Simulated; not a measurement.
# MnAlGe: one candidate structure, part 2 of 2

Where does MnAlGe go from the start given, structure reported for this formula (P4/nmm, No. 129)?

DFT r2SCAN, scalar-relativistic, plane waves, PAW. The steps go on from the part before.

## (3) Coarse relaxation

The input, input.yaml:

```yaml
crystal:
  lattice:
    - [3.914, 0.0, 0.0]
    - [0.0, 3.914, 0.0]
    - [0.0, 0.0, 5.933]
  atoms:
    - { symbol: Mn, position: [0.0, 0.0, 0.0], spin: 2.68 }
    - { symbol: Mn, position: [0.5, 0.5, 0.0], spin: 2.68 }
    - { symbol: Al, position: [0.5, 0.0, 0.727] }
    - { symbol: Al, position: [0.0, 0.5, 0.273] }
    - { symbol: Ge, position: [0.5, 0.0, 0.28] }
    - { symbol: Ge, position: [0.0, 0.5, 0.72] }
basis:
  ecutwfc: 500
kpoints:
  mp_grid: { grid: [4, 4, 4] }
hamiltonian:
  xc: r2scan
scf:
  occupations: { method: gaussian, width: 0.1 }
  lower_state_search: "off"
output:
  forces: true
  stress: true
  eigenvalues: true
  populations: true
magnetization:
  spin_polarized: true
relax:
  adjacent_minimum: "off"
  f_tol: 0.04
  max_steps: 70
  cell: { stress_tol: 0.4 }
```

Launch:

```sh
dft run input.yaml --threads 1 --pin off --max-ram 2560MiB --backend cpu --events-out ev --progress --plain --runs-dir out
```

Standard output:

```text
Warning: RAYON_NUM_THREADS=1 ignored (pool sized by the plan → 1); use --threads N
Engine: dft, aarch64-unknown-linux-gnu
Pseudopotentials: kind: paw
Pseudopotential: Mn, paw, valence charge 15, recommended cutoff 500 eV (meta_gga), Mn.paw
Pseudopotential: Al, paw, valence charge 3, recommended cutoff 500 eV (meta_gga), Al.paw
Pseudopotential: Ge, paw, valence charge 14, recommended cutoff 500 eV (meta_gga), Ge.paw
Functional definition: r2SCAN
  parameter k0 = 0.174
  parameter k1 = 0.065
  parameter a1 = 4.9479
  exchange = r2scan_x(k0 = k0, k1 = k1, a1 = a1)
  correlation = r2scan_c
Crystal: 6 atoms, lattice volume = 90.890 Å³
Basis set: ecut = 500 eV, 2285 PW (Γ), exchange–correlation on 120×120×180 points (64 copies of the dense FFT grid, shifted against one another)
Bands: 42, of which v1, the nominal top of the filled ones, is band 32 counted from 1 (31 counted from 0)
Symmetry: 16 space group operations
Space group: P4/nmm (ITA 129), of the structure as read, at distance tolerance 4.5e-5 Å
Magnetic group: BNS 129.411 (UNI 1071), of the structure as read, at distance tolerance 4.5e-5 Å
k-points: 18 of 64
Non-local potential: Mn, projectors of the file, l = 0: 3, l = 1: 2, l = 2: 3, l = 3: 1
Non-local potential: Al, projectors of the file, l = 0: 2, l = 1: 2, l = 2: 1
Non-local potential: Ge, projectors of the file, l = 0: 2, l = 1: 2, l = 2: 3, l = 3: 1
PAW form: soft (Blöchl's): semilocal exchange-correlation on the pseudo side does not see the compensation charge
PAW frozen core: Mn, regenerated for the run's functional (the file was generated under x = pbe(κ = 0.804, μ = 0.2195149727645171), c = pbe(β = 0.06672455060314922))
PAW frozen core: Al, regenerated for the run's functional (the file was generated under x = pbe(κ = 0.804, μ = 0.2195149727645171), c = pbe(β = 0.06672455060314922))
PAW frozen core: Ge, regenerated for the run's functional (the file was generated under x = pbe(κ = 0.804, μ = 0.2195149727645171), c = pbe(β = 0.06672455060314922))
PAW one-centre angular grid: Mn, 590 points (default); XC on 160 Gauss nodes
PAW one-centre angular grid: Al, 302 points (default); XC on 160 Gauss nodes
PAW one-centre angular grid: Ge, 590 points (default); XC on 160 Gauss nodes
Initial density: superposition of atomic densities (chi_scale 0.1, normalization cell)
Starting moments: Σ|m| = 5.36 μB on 2 of 6 sites
Initial wavefunctions: pseudopotential atomic-orbital guess
Functional: x = r2scan, c = r2scan; τ floored in thin density (d = 2e-4 eV/Å³)
SCF iter   1: F=-17484.638447 eV  HF=-17496.260669 eV  |F-HF|=1.16e1  |Δ(HF+E_count)|=         —  Δρ=4.47e-2 (↑3.40e-2 ↓4.47e-2)  dr2=1.41e1  dr2_τ=8.70e-2  dr2_m=1.36e-1  M=4.473 μB ∫|m|=5.034 μB  β_m=0.30  ethr=3.10e-3  ⟨swp⟩=6.4  Hψ=5920  notcnv=0  defer=2
preconditioner: auto → Kerker (q_TF=auto, 2.573 Å⁻¹)  [metal: Δε(μ)=0.039 eV  Ē_g=15.684 eV  σ=0.100 eV  W_gap=0.22  n_scr=28 (ndim 8)  ℏωp=27.0 eV  f_vac=0.000  D(μ)=3.44/eV (n_scr^D=28)]
spin=Collinear: Kerker preconditioning applied to the charge; magnetization (m = ρ↑ − ρ↓) channel mixes plain (no charge-response kernel on spin).
SCF iter   2: F=-17493.625545 eV  HF=-17495.675059 eV  |F-HF|=2.05e0  |Δ(HF+E_count)|=   5.86e-1  Δρ=2.07e-2 (↑2.07e-2 ↓2.02e-2)  dr2=3.37e0  dr2_τ=4.65e-3  dr2_m=9.51e-2  M=4.509 μB ∫|m|=5.201 μB  β_m=1.00  ethr=3.10e-3  ⟨swp⟩=2.5  Hψ=2578  notcnv=0  defer=112  κ⁻¹=1.0e0(r=1)
SCF iter   3: F=-17494.283868 eV  HF=-17495.768375 eV  |F-HF|=1.48e0  |Δ(HF+E_count)|=   9.33e-2  Δρ=1.33e-2 (↑1.30e-2 ↓1.33e-2)  dr2=2.17e0  dr2_τ=1.99e-3  dr2_m=1.37e-2  M=4.471 μB ∫|m|=5.418 μB  β_m=1.00  ethr=3.10e-3  ⟨swp⟩=2.1  Hψ=1983  notcnv=0  defer=112  κ⁻¹=2.8e-2(r=2)
SCF iter   4: F=-17495.544695 eV  HF=-17495.458187 eV  |F-HF|=8.65e-2  |Δ(HF+E_count)|=   3.10e-1  Δρ=6.04e-3 (↑4.80e-3 ↓6.04e-3)  dr2=6.56e-2  dr2_τ=2.25e-3  dr2_m=1.06e-2  M=4.517 μB ∫|m|=5.562 μB  β_m=1.00  ethr=3.10e-3  ⟨swp⟩=2.4  Hψ=2339  notcnv=0  defer=112  κ⁻¹=1.6e-4(r=3)
SCF iter   5: F=-17495.541929 eV  HF=-17495.499469 eV  |F-HF|=4.25e-2  |Δ(HF+E_count)|=   4.13e-2  Δρ=4.00e-3 (↑4.00e-3 ↓3.88e-3)  dr2=6.68e-2  dr2_τ=1.50e-4  dr2_m=4.79e-4  M=4.510 μB ∫|m|=5.596 μB  β_m=1.00  ethr=1.02e-4  ⟨swp⟩=2.1  Hψ=2465  notcnv=0  defer=112  κ⁻¹=1.6e-4(r=4)
SCF iter   6: F=-17495.569917 eV  HF=-17495.533207 eV  |F-HF|=3.67e-2  |Δ(HF+E_count)|=   3.37e-2  Δρ=1.64e-3 (↑1.64e-3 ↓1.39e-3)  dr2=6.65e-3  dr2_τ=4.22e-5  dr2_m=1.03e-4  M=4.494 μB ∫|m|=5.616 μB  β_m=1.20  ethr=1.02e-4  ⟨swp⟩=2.0  Hψ=2282  notcnv=0  defer=112
Mixer restart at iter 6: flushing history
spin-set hold released at iteration 6 (site moments contracting): the magnetisation degrees of freedom join the quasi-Newton model from the next iteration; the mixer history was flushed
SCF iter   7: F=-17495.573062 eV  HF=-17495.551445 eV  |F-HF|=2.16e-2  |Δ(HF+E_count)|=   1.82e-2  Δρ=1.04e-3 (↑9.79e-4 ↓1.04e-3)  dr2=3.26e-3  dr2_τ=2.70e-5  dr2_m=4.81e-5  M=4.489 μB ∫|m|=5.619 μB  β_m=1.20  ethr=1.04e-5  ⟨swp⟩=2.0  Hψ=2816  notcnv=0  defer=112  κ⁻¹=1.0e0(r=1)
SCF iter   8: F=-17495.574677 eV  HF=-17495.569406 eV  |F-HF|=5.27e-3  |Δ(HF+E_count)|=   1.80e-2  Δρ=6.97e-4 (↑6.97e-4 ↓6.36e-4)  dr2=1.69e-3  dr2_τ=5.66e-6  dr2_m=5.57e-6  M=4.487 μB ∫|m|=5.616 μB  β_m=1.20  ethr=5.09e-6  ⟨swp⟩=2.0  Hψ=2789  notcnv=0  defer=112  κ⁻¹=1.8e-1(r=2)
SCF iter   9: F=-17495.575374 eV  HF=-17495.572494 eV  |F-HF|=2.88e-3  |Δ(HF+E_count)|=   3.09e-3  Δρ=3.02e-4 (↑2.84e-4 ↓3.02e-4)  dr2=1.84e-4  dr2_τ=3.47e-6  dr2_m=7.85e-6  M=4.483 μB ∫|m|=5.607 μB  β_m=1.20  ethr=2.65e-6  ⟨swp⟩=2.0  Hψ=2961  notcnv=0  defer=112  κ⁻¹=1.2e-2(r=3)
SCF iter  10: F=-17495.575459 eV  HF=-17495.573343 eV  |F-HF|=2.12e-3  |Δ(HF+E_count)|=   8.49e-4  Δρ=2.82e-4 (↑2.82e-4 ↓2.01e-4)  dr2=1.03e-4  dr2_τ=1.57e-6  dr2_m=3.53e-6  M=4.482 μB ∫|m|=5.600 μB  β_m=1.20  ethr=2.87e-7  ⟨swp⟩=2.0  Hψ=2766  notcnv=0  defer=112  κ⁻¹=6.5e-3(r=4)
SCF iter  11: F=-17495.575567 eV  HF=-17495.575173 eV  |F-HF|=3.94e-4  |Δ(HF+E_count)|=   1.83e-3  Δρ=1.60e-4 (↑1.60e-4 ↓1.14e-4)  dr2=4.40e-5  dr2_τ=3.22e-7  dr2_m=8.81e-7  M=4.480 μB ∫|m|=5.596 μB  β_m=1.20  ethr=1.60e-7  ⟨swp⟩=2.0  Hψ=2700  notcnv=0  defer=112  κ⁻¹=1.6e-3(r=5)
SCF iter  12: F=-17495.575596 eV  HF=-17495.575546 eV  |F-HF|=5.03e-5  |Δ(HF+E_count)|=   3.73e-4  Δρ=8.75e-5 (↑8.75e-5 ↓5.06e-5)  dr2=1.37e-5  dr2_τ=8.35e-8  dr2_m=3.84e-7  M=4.480 μB ∫|m|=5.594 μB  β_m=1.20  ethr=6.87e-8  ⟨swp⟩=2.0  Hψ=2591  notcnv=0  defer=112  κ⁻¹=5.5e-4(r=6)
SCF iter  13: F=-17495.575600 eV  HF=-17495.575584 eV  |F-HF|=1.62e-5  |Δ(HF+E_count)|=   3.80e-5  Δρ=2.94e-5 (↑2.94e-5 ↓2.79e-5)  dr2=4.08e-6  dr2_τ=2.07e-8  dr2_m=2.23e-8  M=4.479 μB ∫|m|=5.593 μB  β_m=1.20  ethr=2.15e-8  ⟨swp⟩=2.0  Hψ=2523  notcnv=0  defer=112  κ⁻¹=1.4e-4(r=7)
SCF iter  14: F=-17495.575601 eV  HF=-17495.575602 eV  |F-HF|=9.24e-7  |Δ(HF+E_count)|=   1.81e-5  Δρ=2.39e-5 (↑2.39e-5 ↓1.49e-5)  dr2=3.08e-6  dr2_τ=6.85e-9  dr2_m=5.02e-8  M=4.479 μB ∫|m|=5.592 μB  β_m=1.20  ethr=6.38e-9  ⟨swp⟩=2.0  Hψ=2558  notcnv=0  defer=112  κ⁻¹=8.0e-5(r=8)
SCF iter  15: F=-17495.575602 eV  HF=-17495.575603 eV  |F-HF|=1.60e-6  |Δ(HF+E_count)|=   1.56e-6  Δρ=2.51e-5 (↑2.51e-5 ↓1.48e-5)  dr2=1.90e-6  dr2_τ=6.54e-9  dr2_m=4.28e-8  M=4.480 μB ∫|m|=5.592 μB  β_m=1.20  ethr=4.80e-9  ⟨swp⟩=2.0  Hψ=2555  notcnv=0  defer=112  κ⁻¹=9.4e-5(r=8)
SCF iter  16: F=-17495.575603 eV  HF=-17495.575603 eV  |F-HF|=8.22e-8  |Δ(HF+E_count)|=   4.79e-7  Δρ=7.77e-6 (↑7.77e-6 ↓4.87e-6)  dr2=8.58e-8  dr2_τ=9.92e-10  dr2_m=1.17e-8  M=4.480 μB ∫|m|=5.592 μB  β_m=1.20  ethr=1.56e-10  ⟨swp⟩=10.1  Hψ=7336  notcnv=0  κ⁻¹=4.2e-5(r=8)
SCF iter  17: F=-17495.575603 eV  HF=-17495.575603 eV  |F-HF|=1.73e-7  |Δ(HF+E_count)|=   3.14e-8  Δρ=3.63e-6 (↑3.63e-6 ↓3.60e-6)  dr2=2.30e-8  dr2_τ=3.95e-10  dr2_m=4.23e-10  M=4.480 μB ∫|m|=5.592 μB  β_m=1.20  ethr=1.34e-10  ⟨swp⟩=5.1  Hψ=5916  notcnv=0  κ⁻¹=1.1e-4(r=8)
SCF iter  18: F=-17495.575603 eV  HF=-17495.575603 eV  |F-HF|=1.35e-7  |Δ(HF+E_count)|=   5.42e-8  Δρ=2.21e-6 (↑2.14e-6 ↓2.21e-6)  dr2=9.36e-9  dr2_τ=1.59e-10  dr2_m=3.62e-10  M=4.480 μB ∫|m|=5.592 μB  ethr=3.60e-11  ⟨swp⟩=4.8  Hψ=5099  notcnv=0
SCF 1 converged in 18 iterations: F = -17495.575603 eV  dr2 = 9.36e-9
relax step   1: F+E_penalty+E_count = -17495.57560297 eV  Δ(F+E_penalty+E_count) = +0.000e0 eV  max|allowed force component| = 1.347e0 eV/Å  Δτ_max = 0.0000 Å  P = -0.799 GPa  Ω = 90.890 Å³  (18 SCF iters, dr2 threshold 1.00e-7 eV, accepted)
[... 19 lines left out ...]
relax step   2: F+E_penalty+E_count = -17495.75811579 eV  Δ(F+E_penalty+E_count) = -1.825e-1 eV  max|allowed force component| = 5.275e-1 eV/Å  Δτ_max = 0.1239 Å  P = +2.239 GPa  Ω = 87.176 Å³  energy of the carried Pulay correction = +1.200e-3 eV  (10 SCF iters, dr2 threshold 6.00e-7 eV, accepted)
[... 15 lines left out ...]
relax step   3: F+E_penalty+E_count = -17495.79646530 eV  Δ(F+E_penalty+E_count) = -3.835e-2 eV  max|allowed force component| = 7.312e-2 eV/Å  Δτ_max = 0.0450 Å  P = -0.503 GPa  Ω = 89.075 Å³  energy of the carried Pulay correction = +5.802e-4 eV  (9 SCF iters, dr2 threshold 6.00e-7 eV, accepted)
[... 13 lines left out ...]
relax step   4: F+E_penalty+E_count = -17495.79817184 eV  Δ(F+E_penalty+E_count) = -1.707e-3 eV  max|allowed force component| = 7.529e-3 eV/Å  Δτ_max = 0.0105 Å  P = -0.084 GPa  Ω = 88.748 Å³  energy of the carried Pulay correction = +6.857e-4 eV  (7 SCF iters, dr2 threshold 6.00e-7 eV, accepted)
[... 12 lines left out ...]
relax step   5: F+E_penalty+E_count = -17495.79749826 eV  Δ(F+E_penalty+E_count) = +6.736e-4 eV  max|allowed force component| = 7.362e-3 eV/Å  Δτ_max = 0.0000 Å  P = -0.089 GPa  Ω = 88.748 Å³  stress off target by 1.31e-1 GPa  SCF on the basis re-selected at this cell (its energy is not comparable with the rows above)  (7 SCF iters)
basis re-selected at this cell: Δ(F+E_penalty+E_count) = +6.736e-4 eV, ΔP = -0.005 GPa vs the last step (what re-selecting the basis moved, of the pressure what is left beyond the Pulay correction that the steps carried, after the strain that the cell walked since its last selection, with what the two solves' SCF thresholds leave and, on support functions, any second-order correction that the steps lacked; it is no measure of the basis error at this ecutwfc). This SCF's stress stands 1.31e-1 GPa from its target on what of the cell is left free (relax.cell.stress_tol is 4.00e-1 GPa) and its largest allowed force component is 7.36e-3 eV/Å (relax.f_tol is 4.00e-2 eV/Å): within both
SCF converged after 7 iterations
Stability not checked: this state was not tested for a lower state beside it, because the mixer in use, unlike msr1, does not test its closes by its own steps (another_mixer; see scf.mixing.algorithm and scf.lower_state_search)
Magnetization: 4.5039 μB (34.2520 up, 29.7480 down)
Absolute magnetization: 5.5624 μB (∫|ρ↑−ρ↓|, with the PAW one-centre terms)
Spin contamination: 0.3337 ħ² per cell (⟨S²⟩ above its minimum at these occupations)
Per-site moments (μB) at R_I (Å): [(2.4333258193438003, 1.053709845480659), (2.4333258193438008, 1.053709845480659), (-0.05904162406456087, 1.0375982164836168), (-0.059041624064561316, 1.0375982164836175), (-0.08556105357631238, 1.0375982164836168), (-0.08556105357631244, 1.0375982164836175)]
Free energy (F): -17495.797498 eV
Harris-Foulkes:  -17495.797498 eV  (|F-HF|=2.07e-9)
Internal energy: -17495.784193 eV  (E = F + TS)
E sigma→0 (E₀):  -17495.790846 eV
Entropy (-TS):   -0.013305 eV (-2.218 meV/atom)
Fermi energy:    12.843847 eV
--- Per-component energies (eV) ---
  E_band       = -730.736738
  E_kinetic    = 888.330281
  E_local      = -10051.345492  (includes V_loc(G=0)·N_el)
  E_nonlocal   = 1348.926099
  E_hartree    = 4436.305335
  E_xc         = -435.148460
  E_vxc        = -527.500862  (∫ρ·V_xc dr)
  E_paw        = -7639.180079  (= ΣΔE_a)
  E_vpaw       = -1294.507487  (= ΣTr[D̂ρ^β])
  E_aug_tail   = 0.000019  (compensation charges beyond the density's cutoff)
  E_vtau       = 32.749344  (kinetic-family band-sum trace: ∫τ·v_τ [+ j·A + Jᵃ·Aᵃ] dr)
  E_ewald      = -6040.814061
  E_core_change = -2.857834  (= ΣΔE_core)
  E_smearing   = -0.013305  (= −TS)
  E_closure    = -0.000000  (closes the sum)
  Σ components = -17495.797498   (vs F -17495.797498, Δ=0.00e0)
--- Forces (eV/Å), atoms counted from 1 ---
  atom   1  Mn     0.00000000     0.00000000     0.00000000
  atom   2  Mn     0.00000000     0.00000000    -0.00000000
  atom   3  Al     0.00000000     0.00000000    -0.00414609
  atom   4  Al     0.00000000     0.00000000     0.00414609
  atom   5  Ge     0.00000000     0.00000000    -0.00736238
  atom   6  Ge     0.00000000     0.00000000     0.00736238
  max |Σ_I F_I| component: 4.16e-17 eV/Å
--- Stress (GPa, compression-positive) ---
       -0.068567       0.000000       0.000000
        0.000000      -0.068567       0.000000
        0.000000       0.000000      -0.130588
  P = ⅓ Tr σ = -0.0892 GPa (-0.892 kbar)
--- Band table (eV; the first three rows and the last of 36) ---
  k-point 0 ↑: bands = ["-71.0465", "-71.0145", "-38.5898", "-38.5842", "-38.5842", "-38.5548", "-38.4419", "-38.4419", "-12.4331", "-12.4285", "-12.4268", "-12.4237", "-12.3915", "-12.3915", "-12.3871", "-12.3836", "-12.3836", "-12.3804", "-0.1059", "2.8441", "5.7112", "7.1160", "8.4555", "8.4555", "9.5358", "9.9653", "9.9653", "10.2177", "10.5142", "10.8376", "10.8376", "11.0847", "11.2351", "12.9693", "14.0234", "15.2460", "15.2460", "15.9994", "16.5770", "16.7625", "16.9497", "16.9497"]
[... 3 lines left out ...]
--- Relaxed structure (4 steps of the walk, 4 accepted, 1 SCFs on fresh bases) ---
  F+E_penalty+E_count = -17495.79749826 eV   max|allowed force component| = 7.362e-3 eV/Å   (the final SCF, on the basis selected at the relaxed cell)
  cell:  # Å, volume = 88.7485 Å³
    - [3.8537683256296265, 4.1914341929656e-35, 0.0]
    - [4.1914341929656e-35, 3.8537683256296265, 0.0]
    - [0.0, 0.0, 5.975711614945964]
  atoms:
    - { symbol: Mn, position: [-2.212035698839147e-34, 1.6321972318009343e-35, 2.436546260993324e-20] }
    - { symbol: Mn, position: [0.49999999999999994, 0.49999999999999994, 2.436546260993324e-20] }
    - { symbol: Al, position: [0.49999999999999994, -3.26919975476517e-35, 0.701571288755066] }
    - { symbol: Al, position: [1.224708541153086e-34, 0.49999999999999994, 0.2984287112449339] }
    - { symbol: Ge, position: [0.49999999999999994, 1.632197231800934e-35, 0.28063571190651615] }
    - { symbol: Ge, position: [2.482733767705052e-35, 0.49999999999999994, 0.719364288093484] }
--- Löwdin populations: 6 sites ---
  site symbol       q [e]    m [muB]
     0     Mn     14.4804     2.5598
     1     Mn     14.4804     2.5598
     2     Al      2.9413    -0.1336
     3     Al      2.9413    -0.1336
     4     Ge     14.3859    -0.1659
     5     Ge     14.3859    -0.1659
  spilling = 0.006013 (of n_electrons = 64.000000)
```

Run time: 2 min. Hardware: 1 thread of Arm Neoverse V2, shared host; peak memory 0.63 GiB.

The steps of the relaxation:

```
step  E - E(step 1) (eV/cell)  largest force component (eV/Å)  pressure (GPa)  volume (Å³)
   1                   0.0000                          1.3470           -0.80        90.89
   2                  -0.1825                          0.5275            2.24        87.18
   3                  -0.2209                          0.0731           -0.50        89.07
   4                  -0.2226                          0.0075           -0.08        88.75
   5                  -0.2219                          0.0074           -0.09        88.75
```

Step 1 is the start. Step 5 repeats the geometry before it on a plane-wave basis chosen anew for that cell, so its energy need not be comparable with the rows above.

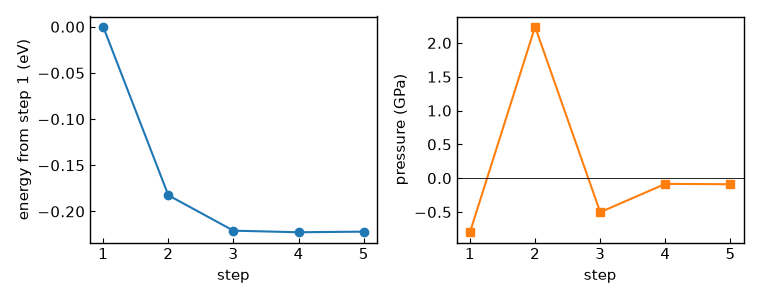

Energy and pressure along the relaxation.

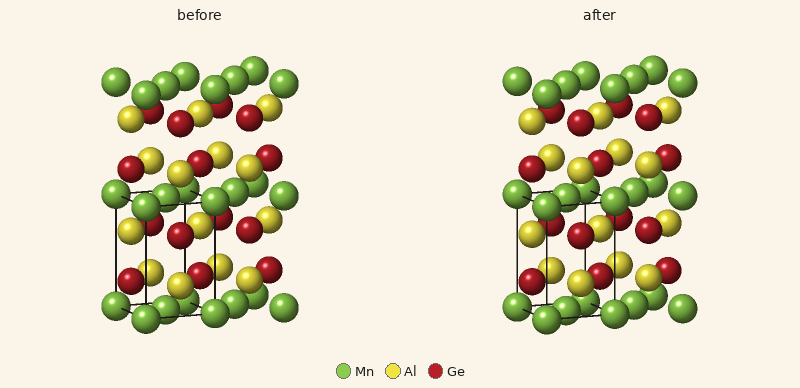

Before and after, at one scale.

|  | before | after | change |
| --- | --- | --- | --- |
| a (Å) | 3.914 | 3.854 | -1.5 % |
| b (Å) | 3.914 | 3.854 | -1.5 % |
| c (Å) | 5.933 | 5.976 | +0.7 % |
| volume (Å³/atom) | 15.15 | 14.79 | -2.4 % |
| shortest distance (Å) | 2.540 | 2.515 | -1.0 % |
| space group (0.01 Å) | P4/nmm | P4/nmm | same |

The run keeps the 16 symmetry operations of the start, so it could not have lowered the symmetry.

Site by site:

```
atom  moment in the atom's sphere (μB)  Löwdin electrons
 Mn1                              2.43             14.48
 Mn2                              2.43             14.48
 Al3                             -0.06              2.94
 Al4                             -0.06              2.94
 Ge5                             -0.09             14.39
 Ge6                             -0.09             14.39
```

The Löwdin counts miss 0.39 of the 64 electrons, which the atomic orbitals do not span, so they are no charges.

## (4) Full relaxation

The input, input.yaml:

```yaml
crystal:
  lattice:
    - [3.8537683256, 0.0, 0.0]
    - [0.0, 3.8537683256, 0.0]
    - [0.0, 0.0, 5.9757116149]
  atoms:
    - { symbol: Mn, position: [0.0, 0.0, 0.0], spin: 2.68 }
    - { symbol: Mn, position: [0.5, 0.5, 0.0], spin: 2.68 }
    - { symbol: Al, position: [0.5, 0.0, 0.7015712888] }
    - { symbol: Al, position: [0.0, 0.5, 0.2984287112] }
    - { symbol: Ge, position: [0.5, 0.0, 0.2806357119] }
    - { symbol: Ge, position: [0.0, 0.5, 0.7193642881] }
basis:
  ecutwfc: 500
kpoints:
  mp_grid: { grid: [10, 10, 6] }
hamiltonian:
  xc: r2scan
scf:
  occupations: { method: gaussian, width: 0.1 }
output:
  forces: true
  stress: true
  eigenvalues: true
  populations: true
magnetization:
  spin_polarized: true
relax:
  adjacent_minimum: "off"
  f_tol: 0.01
  max_steps: 80
  cell: { stress_tol: 0.05 }
```

Launch:

```sh
dft run input.yaml --threads 1 --pin off --max-ram 2560MiB --backend cpu --events-out ev --progress --plain --runs-dir out
```

Standard output, cut to the lines that bear on the results:

```text
Warning: RAYON_NUM_THREADS=1 ignored (pool sized by the plan → 1); use --threads N
[...]
[... 5 set-up lines as earlier in the session ...]
[...]
Crystal: 6 atoms, lattice volume = 88.748 Å³
Basis set: ecut = 500 eV, 2201 PW (Γ), exchange–correlation on 120×120×180 points (64 copies of the dense FFT grid, shifted against one another)
Bands: 42, of which v1, the nominal top of the filled ones, is band 32 counted from 1 (31 counted from 0)
[... 2 set-up lines as earlier in the session ...]
[...]
  cell:  # Å, volume = 89.0000 Å³
    - [3.8578579113949805, -1.0399660466589874e-35, 0.0]
    - [-1.0399660466589874e-35, 3.8578579113949805, 0.0]
    - [0.0, 0.0, 5.979949978396674]
  atoms:
    - { symbol: Mn, position: [-6.507192622596952e-37, 2.2775174179089335e-37, 0.0] }
    - { symbol: Mn, position: [0.49999999999999994, 0.49999999999999994, 0.0] }
    - { symbol: Al, position: [0.49999999999999994, 3.2535963112984793e-38, 0.7001788337744386] }
    - { symbol: Al, position: [-4.555034835817868e-37, 0.49999999999999994, 0.2998211662255614] }
    - { symbol: Ge, position: [0.49999999999999994, -2.6028770490387835e-37, 0.2818922588958383] }
    - { symbol: Ge, position: [1.4966543031972992e-36, 0.49999999999999994, 0.7181077411041616] }
--- Löwdin populations: 6 sites ---
  site symbol       q [e]    m [muB]
     0     Mn     14.4581     2.6839
     1     Mn     14.4581     2.6839
     2     Al      2.9541    -0.1360
     3     Al      2.9541    -0.1360
     4     Ge     14.3986    -0.1784
     5     Ge     14.3986    -0.1784
  spilling = 0.005911 (of n_electrons = 64.000000)
```

It took 6.9 min on 1 thread of Arm Neoverse V2, shared host; peak memory 0.96 GiB.

Relaxation path:

| step | E - E(step 1) (eV/cell) | largest force component (eV/Å) | pressure (GPa) | volume (Å³) |
| --- | --- | --- | --- | --- |
| 1 | 0.0000 | 0.1535 | 0.43 | 88.75 |
| 2 | -0.0025 | 0.0137 | 0.17 | 88.88 |
| 3 | -0.0026 | 0.0010 | 0.00 | 89.00 |
| 4 | -0.0027 | 0.0011 | 0.00 | 89.00 |

Step 1 is the start. Step 4 repeats the geometry before it on a plane-wave basis chosen anew for that cell, so its energy need not be comparable with the rows above.

|  | before | after | change |
| --- | --- | --- | --- |
| a (Å) | 3.854 | 3.858 | +0.1 % |
| b (Å) | 3.854 | 3.858 | +0.1 % |
| c (Å) | 5.976 | 5.980 | +0.1 % |
| volume (Å³/atom) | 14.79 | 14.83 | +0.3 % |
| shortest distance (Å) | 2.515 | 2.501 | -0.6 % |
| space group (0.01 Å) | P4/nmm | P4/nmm | same |

Forces and stress were held to the start's 16 operations: a distortion of lower symmetry was not tested.

By site:

| atom | moment in the atom's sphere (μB) | Löwdin electrons |
| --- | --- | --- |
| Mn1 | 2.55 | 14.46 |
| Mn2 | 2.55 | 14.46 |
| Al3 | -0.06 | 2.95 |
| Al4 | -0.06 | 2.95 |
| Ge5 | -0.09 | 14.40 |
| Ge6 | -0.09 | 14.40 |

The Löwdin counts miss 0.38 of the 64 electrons, which the atomic orbitals do not span, so they are no charges.

## (5) Results

This closing draws on all 2 parts. Changes of volume or cell count from the first structure of part 1.

Formation energies count from the elements, computed with the same settings in runs not shown here.

| quantity | value |
| --- | --- |
| cell | a = 3.858 Å, b = 3.858 Å, c = 5.980 Å, α = 90.00°, β = 90.00°, γ = 90.00° |
| space group | P4/nmm (No. 129) |
| volume | 14.83 Å³/atom |
| gap on the mesh | none (metal) |
| formation energy from the elements | -0.233 eV/atom |
| largest moment | 2.55 μB |

**Reading.** The space group stayed P4/nmm, and from the first guess the volume went from 15.15 to 14.83 Å³/atom. With -0.23 eV/atom it lies under the elements, which doesn't yet make it stable against other compounds of them. The magnetic state reached may not be the lowest one.
